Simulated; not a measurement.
## Geometry relaxation, with input and output: Ti₃Si₆N (part 1 of 3)

The run: geometry relaxation of Ti₃Si₆N (slab, 10 atoms in the cell). Method and program: DFT PBE+D3(BJ), scalar-relativistic, plane waves, PAW, no spin polarisation.

The structure derives from an entry of the Crystallography Open Database. The input holds or restrains some coordinates. Forces given for the steps count only the free coordinates. It belongs to a series of runs on one base structure; here: N over the place (0/4, 1/4) of the surface cell, its height relaxed.

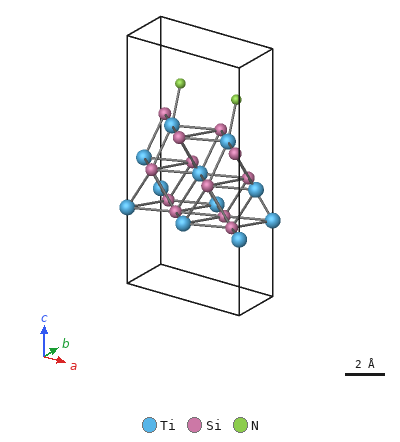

*The input geometry (ball-and-stick view of the 2 × 1 repeat of the cell, with the vacuum cut short, seen slightly off an axis). An atom can appear more than once, as a periodic image.*

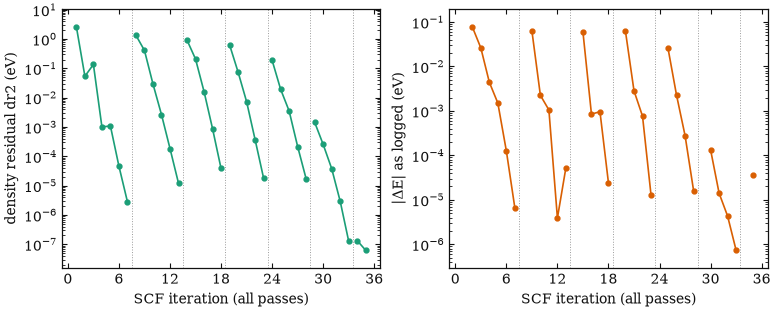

*Convergence of the self-consistent field: density residual dr2 and size of the energy change against the SCF iteration. The dotted lines part the SCF passes of the relaxation: geometry steps, rejected trials and re-solves on a re-selected basis.*

The 7 passes take 2 to 7 iterations each, 35 in all.

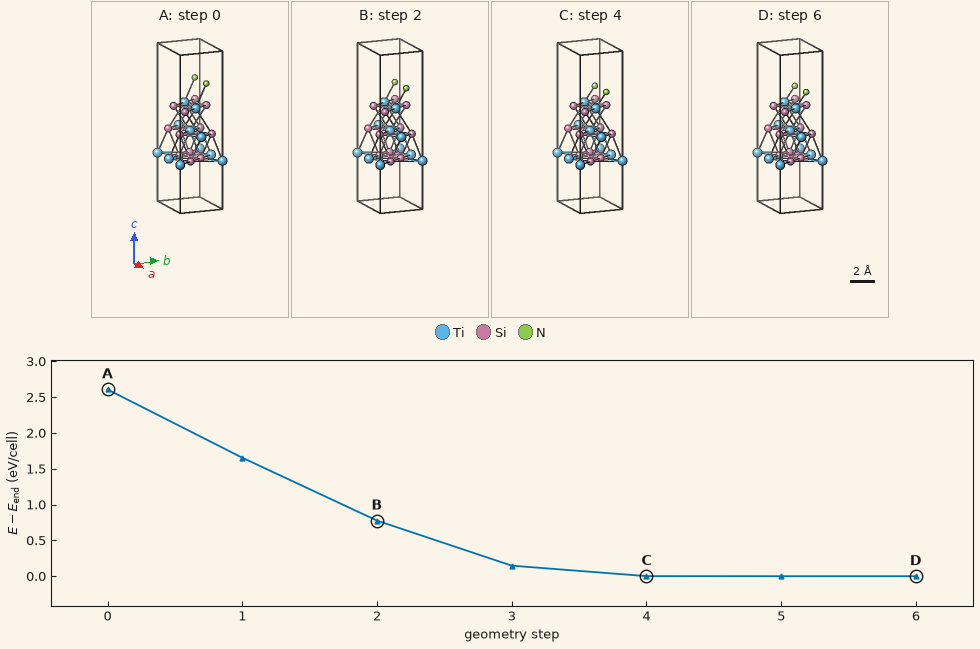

*Frames of the restrained relaxation (ball-and-stick view of the 2 × 1 repeat of the cell, with the vacuum cut short, seen slightly off an axis) above the curves, on which the letters mark them (the first geometry is step 0 here and step 1 in the log).*

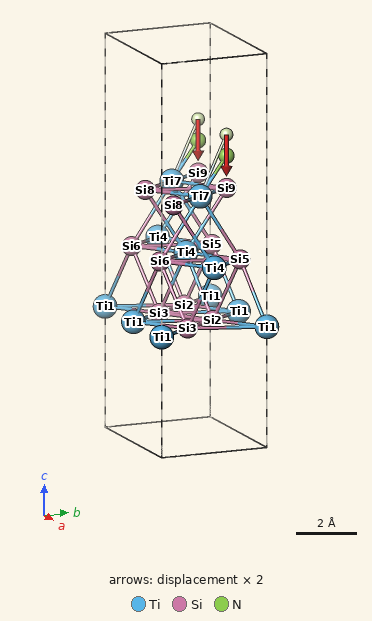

*Start (faint) and end (solid) with the displacements as red arrows, magnified 2 times (ball-and-stick view of the 2 × 1 repeat of the cell, with the vacuum cut short, seen slightly off an axis).*

The energy falls by 2.608 eV per cell of the calculation in 6 geometry steps. Largest force component: 4.9 eV/Å at the start, 0.00082 eV/Å at the end. The largest move is that of N10, 0.71 Å. Si and Ti stay in place. The lattice vectors keep their values. Distances before and after: Ti7–N10 2.320 → 1.742 Å. (Atoms are counted from 1 in the order of the input.)

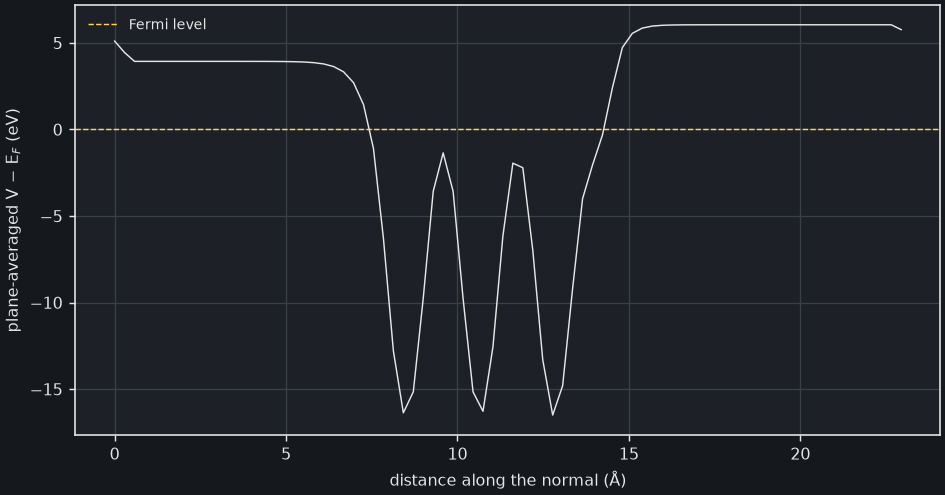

*Plane average of the electrostatic potential energy of an electron across the cell, from the Fermi level.*

The vacuum level lies 6.05 eV above the Fermi level on the upper side and 3.93 eV on the lower.

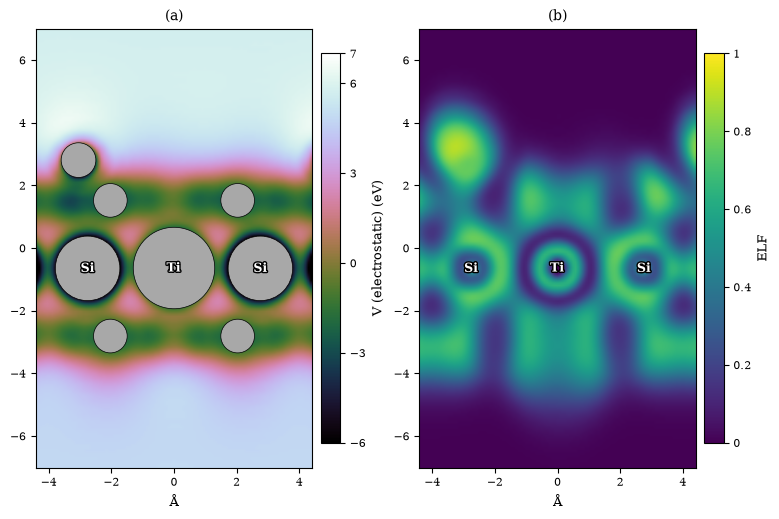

*(a) electrostatic potential (local pseudopotential plus Hartree) felt by an electron; (b) electron localisation function on the (110) plane of the calculation cell, a cut from vacuum to vacuum. Grey discs, where drawn, cover atomic cores.*

Atoms in the plane: Ti and Si. The strong features right at Ti lie inside the PAW spheres (semicore, d or f shells) and say nothing about bonding. Core electrons are frozen (PAW), so the fields are smoothed inside the atomic spheres.

The input and output of the run follow.

## Input file
```yaml
crystal:
  lattice:
    - [4.7035829136, 0.0, 0.0]
    - [-2.3206826688, 4.0912252659, 0.0]
    - [0.0, 0.0, 23.2307305598]
  atoms:
    - { symbol: Ti, position: [0.0, 0.0, 0.3658946488] }
    - { symbol: Si, position: [0.3365450036, 0.6634549964, 0.3658946488] }
    - { symbol: Si, position: [0.6634549964, 0.3365450036, 0.3658946488] }
    - { symbol: Ti, position: [0.0, 0.5, 0.4593700654] }
    - { symbol: Si, position: [0.6601472098, 0.8387745714, 0.4588897015] }
    - { symbol: Si, position: [0.3398527902, 0.1612254286, 0.4588897015] }
    - { symbol: Ti, position: [0.5, 0.5, 0.5523307519] }
    - { symbol: Si, position: [0.8337166819, 0.1574882964, 0.5518496312] }
    - { symbol: Si, position: [0.1662833181, 0.8425117036, 0.5518496312] }
    - { symbol: "N", position: [0.5, 0.75, 0.6384236105] }
basis:
  ecutwfc: 420
kpoints:
  mp_grid: { grid: [7, 7, 1] }
hamiltonian:
  xc: pbe
  dispersion: d3bj
scf:
  occupations: { method: gaussian, width: 0.1 }
output:
  forces: true
  eigenvalues: true
  write_density: true
  write_potential: true
  elf: true
  volumetric_format: npy
relax:
  adjacent_minimum: "off"
  f_tol: 0.02
  max_steps: 25
  constraints: [{ sites: [0, 1, 2, 3, 4, 5, 6, 7, 8] }, { site: 9, fix: xy }]
efield:
  axis: 3
  dipole_correction: true
  ramp_width: 0.04
```

Command:
```bash
dft run input.yaml --threads 1 --pin off --max-ram 2560MiB --backend cpu --events-out ev --progress --plain --runs-dir out
```

## The program's output
```
Engine: dft, aarch64-unknown-linux-gnu
Pseudopotentials: kind: paw
Pseudopotential: Ti, paw, valence charge 12, recommended cutoff 420 eV (normal), Ti.paw
Pseudopotential: Si, paw, valence charge 4, recommended cutoff 420 eV (normal), Si.paw
Pseudopotential: N, paw, valence charge 5, recommended cutoff 420 eV (normal), N.paw
Functional definition: PBE
  parameter kappa = 0.804
  parameter beta = 0.06672455060314922
  exchange = pbe_x(kappa = kappa, mu = beta*pi^2/3)
  correlation = pbe_c(beta = beta)
Crystal: 10 atoms, lattice volume = 447.039 Å³
Basis set: ecut = 420 eV, 8691 PW (Γ), exchange–correlation on 64×64×320 points (8 copies of the dense FFT grid, shifted against one another)
Bands: 43, of which v1, the nominal top of the filled ones, is band 33 counted from 1 (32 counted from 0)
Symmetry: 1 space group operations
Space group: P1 (ITA 1), of the structure as read, at distance tolerance 7.6e-5 Å
k-points: 25 of 49 (time reversal used)
Non-local potential: Ti, projectors of the file, l = 0: 3, l = 1: 2, l = 2: 3, l = 3: 1
Non-local potential: Si, projectors of the file, l = 0: 2, l = 1: 2, l = 2: 2
Non-local potential: N, projectors of the file, l = 0: 2, l = 1: 2, l = 2: 1
PAW form: soft (Blöchl's): semilocal exchange-correlation on the pseudo side does not see the compensation charge
PAW one-centre angular grid: Ti, 590 points (default); XC on 64 Gauss nodes
PAW one-centre angular grid: Si, 110 points (default); XC on 64 Gauss nodes
PAW one-centre angular grid: N, 110 points (default); XC on 64 Gauss nodes
Initial density: superposition of atomic densities (neutral atoms: chi_scale 0, normalization atom), corrected by the library's trained network
Initial wavefunctions: pseudopotential atomic-orbital guess
Functional: x = pbe(κ = 0.804, μ = 0.2195149727645171), c = pbe(β = 0.06672455060314922)
SCF iter   1: F=—  HF=-11698.421109 eV  |F-HF|=—  |Δ(HF+E_count)|=         —  Δρ=1.07e-2  dr2=2.60e0  ethr=1.77e-3  p=-0.351 e·Å  D=-1.42e-1 V/Å  ΔV_dip=3.30 eV  dr2_dipole=8.71e-1  V_vac-E_F(+/−)=7.18/3.88 eV  ⟨swp⟩=9.4  Hψ=6041  notcnv=0
efield: sawtooth ramp at fractional position 0.9822 (placed from the atoms, in the widest stretch of the axis that holds none; the zero of the levels goes with the place), width 0.0400; the density the first Hamiltonian is built on has a dipole p = -0.351 e·Å; the dipole correction subtracts the counter field D = -1.42e-1 V/Å, which shifts the + side's vacuum level by +3.30 eV against the − side's; the planar-averaged density in the ramp window peaks in size at 9.9e-6 e/Å³
preconditioner: auto → LDOS  [metal: Δε(μ)=0.023 eV  Ē_g=5.745 eV  σ=0.100 eV  W_gap=0.13  n_scr=68 (ndim 8)  ℏωp=11.2 eV  f_vac=0.598  D(μ)=9.03/eV (n_scr^D=68)  β→1.0]
SCF iter   2: F=—  HF=-11698.343509 eV  |F-HF|=—  |Δ(HF+E_count)|=   7.76e-2  Δρ=4.29e-3  dr2=5.37e-2  ethr=1.77e-3  p=-0.337 e·Å  D=-1.37e-1 V/Å  ΔV_dip=3.17 eV  dr2_dipole=1.60e-3  V_vac-E_F(+/−)=7.03/3.86 eV  ⟨swp⟩=2.0  Hψ=1410  notcnv=0  defer=57
SCF iter   3: F=—  HF=-11698.369643 eV  |F-HF|=—  |Δ(HF+E_count)|=   2.61e-2  Δρ=3.18e-3  dr2=1.36e-1  ethr=8.26e-5  p=-0.342 e·Å  D=-1.38e-1 V/Å  ΔV_dip=3.21 eV  dr2_dipole=2.68e-2  V_vac-E_F(+/−)=7.07/3.86 eV  ⟨swp⟩=3.3  Hψ=2127  notcnv=0  defer=90
SCF iter   4: F=—  HF=-11698.365236 eV  |F-HF|=—  |Δ(HF+E_count)|=   4.41e-3  Δρ=5.46e-4  dr2=1.01e-3  ethr=8.26e-5  p=-0.337 e·Å  D=-1.36e-1 V/Å  ΔV_dip=3.17 eV  dr2_dipole=1.18e-4  V_vac-E_F(+/−)=7.04/3.87 eV  ⟨swp⟩=2.0  Hψ=1070  notcnv=0  defer=90
SCF iter   5: F=—  HF=-11698.366737 eV  |F-HF|=—  |Δ(HF+E_count)|=   1.50e-3  Δρ=3.13e-4  dr2=1.08e-3  ethr=1.55e-6  p=-0.336 e·Å  D=-1.36e-1 V/Å  ΔV_dip=3.16 eV  dr2_dipole=1.03e-4  V_vac-E_F(+/−)=7.04/3.88 eV  ⟨swp⟩=3.2  Hψ=2162  notcnv=0  defer=47
SCF iter   6: F=—  HF=-11698.366863 eV  |F-HF|=—  |Δ(HF+E_count)|=   1.26e-4  Δρ=7.77e-5  dr2=4.61e-5  ethr=1.55e-6  p=-0.336 e·Å  D=-1.36e-1 V/Å  ΔV_dip=3.16 eV  dr2_dipole=1.15e-6  V_vac-E_F(+/−)=7.04/3.89 eV  ⟨swp⟩=1.6  Hψ=1139  notcnv=0  defer=47
SCF iter   7: F=-11698.366870 eV  HF=-11698.366869 eV  |F-HF|=3.20e-7  |Δ(HF+E_count)|=   6.54e-6  Δρ=2.19e-5  dr2=2.82e-6  ethr=1.54e-8  p=-0.336 e·Å  D=-1.36e-1 V/Å  ΔV_dip=3.16 eV  dr2_dipole=6.16e-9  V_vac-E_F(+/−)=7.04/3.89 eV  ⟨swp⟩=26.1  Hψ=13200  notcnv=0
SCF 1 converged in 7 iterations: F = -11698.366870 eV  dr2 = 2.82e-6
  greatest PAW one-centre occupation: 0.999 electrons in one spin orbital (limit 2), on the Ti atom at site 6 (counted from 0), in its partial waves of l = 0
relax step   1: F+E_penalty+E_count = -11698.36686970 eV  Δ(F+E_penalty+E_count) = +0.000e0 eV  max|allowed force component| = 4.852e0 eV/Å  Δτ_max = 0.0000 Å  (7 SCF iters, dr2 threshold 1.00e-5 eV, accepted)
Initial density: handed on by an earlier stage of this run
Initial wavefunctions: those handed on with the density
iter 1 solved again at ethr=1.98e-3 eV; its pass at ethr=3.10e-3 eV (dr2=1.28e0 eV) is discarded
SCF iter   1: F=—  HF=-11699.382027 eV  |F-HF|=—  |Δ(HF+E_count)|=         —  Δρ=1.29e-2  dr2=1.34e0  ethr=1.98e-3  p=-0.336 e·Å  D=-1.36e-1 V/Å  ΔV_dip=3.16 eV  dr2_dipole=2.92e-1  V_vac-E_F(+/−)=7.12/3.96 eV  ⟨swp⟩=1.0  Hψ=3612  notcnv=0  defer=92
efield: sawtooth ramp at fractional position 0.9822 (handed on by an earlier solve), width 0.0400; the density the first Hamiltonian is built on has a dipole p = -0.336 e·Å; the dipole correction subtracts the counter field D = -1.36e-1 V/Å, which shifts the + side's vacuum level by +3.16 eV against the − side's; the planar-averaged density in the ramp window peaks in size at 1.1e-6 e/Å³
preconditioner: auto → LDOS  [metal: Δε(μ)=0.043 eV  Ē_g=5.888 eV  σ=0.100 eV  W_gap=0.24  n_scr=68 (ndim 8)  ℏωp=11.2 eV  f_vac=0.601  D(μ)=5.00/eV (n_scr^D=10)  β→1.0]
SCF iter   2: F=—  HF=-11699.318468 eV  |F-HF|=—  |Δ(HF+E_count)|=   6.36e-2  Δρ=5.87e-3  dr2=4.08e-1  ethr=1.98e-3  p=-0.330 e·Å  D=-1.34e-1 V/Å  ΔV_dip=3.10 eV  dr2_dipole=1.01e-1  V_vac-E_F(+/−)=6.96/3.86 eV  ⟨swp⟩=2.0  Hψ=1536  notcnv=0  defer=92
SCF iter   3: F=—  HF=-11699.320708 eV  |F-HF|=—  |Δ(HF+E_count)|=   2.24e-3  Δρ=1.52e-3  dr2=2.93e-2  ethr=6.28e-4  p=-0.323 e·Å  D=-1.31e-1 V/Å  ΔV_dip=3.04 eV  dr2_dipole=5.51e-3  V_vac-E_F(+/−)=6.94/3.90 eV  ⟨swp⟩=2.2  Hψ=1535  notcnv=0  defer=88
SCF iter   4: F=—  HF=-11699.319656 eV  |F-HF|=—  |Δ(HF+E_count)|=   1.05e-3  Δρ=4.73e-4  dr2=2.65e-3  ethr=4.51e-5  p=-0.323 e·Å  D=-1.31e-1 V/Å  ΔV_dip=3.04 eV  dr2_dipole=5.84e-4  V_vac-E_F(+/−)=6.94/3.90 eV  ⟨swp⟩=2.0  Hψ=1154  notcnv=0  defer=88
SCF iter   5: F=—  HF=-11699.319652 eV  |F-HF|=—  |Δ(HF+E_count)|=   3.89e-6  Δρ=1.42e-4  dr2=1.85e-4  ethr=4.07e-6  p=-0.322 e·Å  D=-1.31e-1 V/Å  ΔV_dip=3.03 eV  dr2_dipole=2.26e-5  V_vac-E_F(+/−)=6.93/3.90 eV  ⟨swp⟩=2.0  Hψ=1340  notcnv=0  defer=88
SCF iter   6: F=-11699.319700 eV  HF=-11699.319705 eV  |F-HF|=4.91e-6  |Δ(HF+E_count)|=   5.31e-5  Δρ=4.34e-5  dr2=1.21e-5  ethr=1.54e-7  p=-0.322 e·Å  D=-1.30e-1 V/Å  ΔV_dip=3.03 eV  dr2_dipole=1.69e-6  V_vac-E_F(+/−)=6.92/3.89 eV  ⟨swp⟩=26.7  Hψ=12921  notcnv=0
SCF 2 converged in 6 iterations: F = -11699.319700 eV  dr2 = 1.21e-5
relax step   2: F+E_penalty+E_count = -11699.31970016 eV  Δ(F+E_penalty+E_count) = -9.528e-1 eV  max|allowed force component| = 4.815e0 eV/Å  Δτ_max = 0.1950 Å  (6 SCF iters, dr2 threshold 1.00e-4 eV, accepted)
iter 1 solved again at ethr=1.35e-3 eV; its pass at ethr=3.10e-3 eV (dr2=8.78e-1 eV) is discarded
SCF iter   1: F=—  HF=-11700.259558 eV  |F-HF|=—  |Δ(HF+E_count)|=         —  Δρ=1.21e-2  dr2=9.18e-1  ethr=1.35e-3  p=-0.322 e·Å  D=-1.30e-1 V/Å  ΔV_dip=3.03 eV  dr2_dipole=1.55e-1  V_vac-E_F(+/−)=6.98/3.95 eV  ⟨swp⟩=1.0  Hψ=3650  notcnv=0  defer=81
efield: sawtooth ramp at fractional position 0.9822 (handed on by an earlier solve), width 0.0400; the density the first Hamiltonian is built on has a dipole p = -0.322 e·Å; the dipole correction subtracts the counter field D = -1.30e-1 V/Å, which shifts the + side's vacuum level by +3.03 eV against the − side's; the planar-averaged density in the ramp window peaks in size at 1.2e-6 e/Å³
preconditioner: auto → LDOS  [metal: Δε(μ)=0.060 eV  Ē_g=6.019 eV  σ=0.100 eV  W_gap=0.32  n_scr=68 (ndim 8)  ℏωp=11.2 eV  f_vac=0.605  D(μ)=4.62/eV (n_scr^D=10)  β→1.0]
SCF iter   2: F=—  HF=-11700.199924 eV  |F-HF|=—  |Δ(HF+E_count)|=   5.96e-2  Δρ=4.82e-3  dr2=2.08e-1  ethr=1.35e-3  p=-0.296 e·Å  D=-1.20e-1 V/Å  ΔV_dip=2.79 eV  dr2_dipole=3.92e-2  V_vac-E_F(+/−)=6.67/3.88 eV  ⟨swp⟩=2.4  Hψ=1689  notcnv=0  defer=81
SCF iter   3: F=—  HF=-11700.199079 eV  |F-HF|=—  |Δ(HF+E_count)|=   8.45e-4  Δρ=1.26e-3  dr2=1.62e-2  ethr=3.20e-4  p=-0.298 e·Å  D=-1.20e-1 V/Å  ΔV_dip=2.80 eV  dr2_dipole=2.34e-3  V_vac-E_F(+/−)=6.71/3.91 eV  ⟨swp⟩=2.0  Hψ=1842  notcnv=0  defer=85
SCF iter   4: F=—  HF=-11700.198119 eV  |F-HF|=—  |Δ(HF+E_count)|=   9.60e-4  Δρ=2.71e-4  dr2=8.78e-4  ethr=2.49e-5  p=-0.298 e·Å  D=-1.21e-1 V/Å  ΔV_dip=2.80 eV  dr2_dipole=1.49e-4  V_vac-E_F(+/−)=6.71/3.91 eV  ⟨swp⟩=2.0  Hψ=1441  notcnv=0  defer=88
SCF iter   5: F=-11700.198139 eV  HF=-11700.198143 eV  |F-HF|=4.29e-6  |Δ(HF+E_count)|=   2.39e-5  Δρ=7.07e-5  dr2=3.86e-5  ethr=1.54e-7  p=-0.298 e·Å  D=-1.21e-1 V/Å  ΔV_dip=2.80 eV  dr2_dipole=3.06e-6  V_vac-E_F(+/−)=6.71/3.91 eV  ⟨swp⟩=27.8  Hψ=14267  notcnv=0
SCF 3 converged in 5 iterations: F = -11700.198139 eV  dr2 = 3.86e-5
  Residual-converged pass: ⟨swp⟩=1.1  Hψ=1177  notcnv=0  max |occ|·‖R‖ = 7.0e-9 eV (tolerance 1.0e-8 eV)  dr2=3.86e-5  dr2_onsite=7.39e-7  max |Δocc| = 3.7e-11
relax step   3: F+E_penalty+E_count = -11700.19813893 eV  Δ(F+E_penalty+E_count) = -8.784e-1 eV  max|allowed force component| = 4.061e0 eV/Å  Δτ_max = 0.1950 Å  (5 SCF iters, dr2 threshold 1.00e-4 eV, accepted)
iter 1 solved again at ethr=9.27e-4 eV; its pass at ethr=3.10e-3 eV (dr2=6.02e-1 eV) is discarded
```

Timing: the PBE+D3(BJ) relaxation behind this (10 atoms in its input) needed 6.9 min on one thread of Arm Neoverse V2, with a peak memory of 0.82 GiB. The host was shared with other jobs. The program was a development build.
